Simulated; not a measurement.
## Ti (P6_3/mmc, 2 atoms in the cell): free strain along a against strain, fitted and tested on a withheld row

System: Ti (P6_3/mmc, 2 atoms in the cell), 2 Ti in the cell. From the study “Ti (P6_3/mmc, 2 atoms in the cell): modes against uniaxial strain along c”.

Method: DFT PBEsol, scalar-relativistic, plane waves, PAW; PAW set soft_1. Settings shared by all rows: cutoff 420 eV. The PAW files were made for PBE; the program adapts parts of them to the functional of the run, but their partial waves stay those of PBE, an approximation that was not tested in this session. Only the zone centre was solved, so an instability at another wavevector cannot show here.

Stress is positive in compression; energies are extrapolated to zero smearing, and E0 is that at rest; the edges not held and the atoms are relaxed in each cell; all runs use 18×18×12 k points and Methfessel-Paxton smearing of 0.2 eV.

Results; the value marked ? is withheld:

| strain (%) | free strain along a (%) |
| --- | --- |
| -4 | 1.264 |
| -3 | 0.934 |
| -2 | 0.614 |
| -1 | 0.303 |
| 0 | 0.000 |
| 1 | -0.297 |
| 2 | ? |
| 3 | -0.883 |
| 4 | -1.174 |

Q: Choose a law, fit it, and give the withheld free strain along a (strain = 2 %).

**Law.** A free edge answers a strain in proportion at first, so a cubic holds the ratio and its change. In symbols, y = c0 + c1 x + c2 x² + c3 x³, both in %, with free strain along a in %.

**Fit.** Least squares on 8 rows gives c0 = 1.6282e-4, c1 = -0.30012, c2 = 0.0028058 and c3 = -2.9086e-4.

| strain (%) | computed | fit | computed − fit |
| --- | --- | --- | --- |
| -4 | 1.264 | 1.2642 | -0.0002 |
| -3 | 0.934 | 0.9336 | 0.0004 |
| -2 | 0.614 | 0.6140 | 0.0000 |
| -1 | 0.303 | 0.3034 | -0.0004 |
| 0 | 0.000 | 0.0002 | -0.0002 |
| 1 | -0.297 | -0.2974 | 0.0004 |
| 3 | -0.883 | -0.8828 | -0.0002 |
| 4 | -1.174 | -1.1740 | 0.0000 |

At zero strain the ratio is −c1 = 0.3, the Poisson ratio for this pair of directions.

**Prediction.** At strain = 2 % the law predicts -0.5912 %. The computed value is -0.590 %, 0.0012 above the prediction (0.2 % of it). The row lies between fitted rows, so this is an interpolation. The miss is 4.4 times the rms residual of the fit, 0.0003.

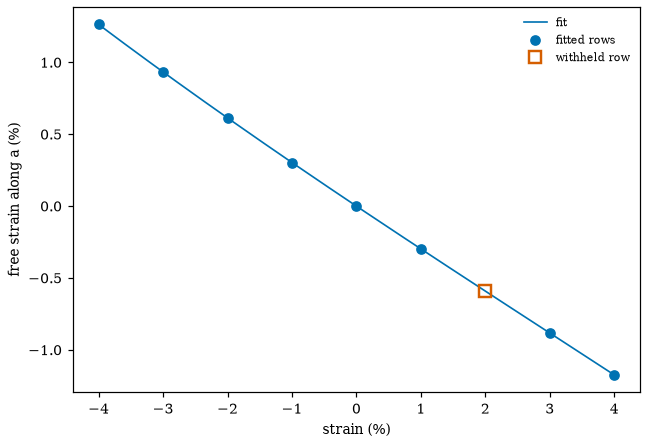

The rows, the fitted law and the withheld row.

Measured cost of this study's runs, whether or not they are used above (PBEsol, Ti, 2 atoms, cutoff 420 eV), all on 4 threads of Arm Neoverse V2, shared host:

| run | k-mesh | runs | wall time |
| --- | --- | --- | --- |
| cell relaxation | 18×18×10 | 1 | 8.6 s |
| cell relaxation | 18×18×12 | 9 | 5.4 to 23 s each |
| DFPT phonons | 18×18×12 | 9 | 21 to 22 s each |

[Hosts, paths, dates, database ids (printed as entryN), source tags and the programs' standing remarks are cut or masked in the printed files.]
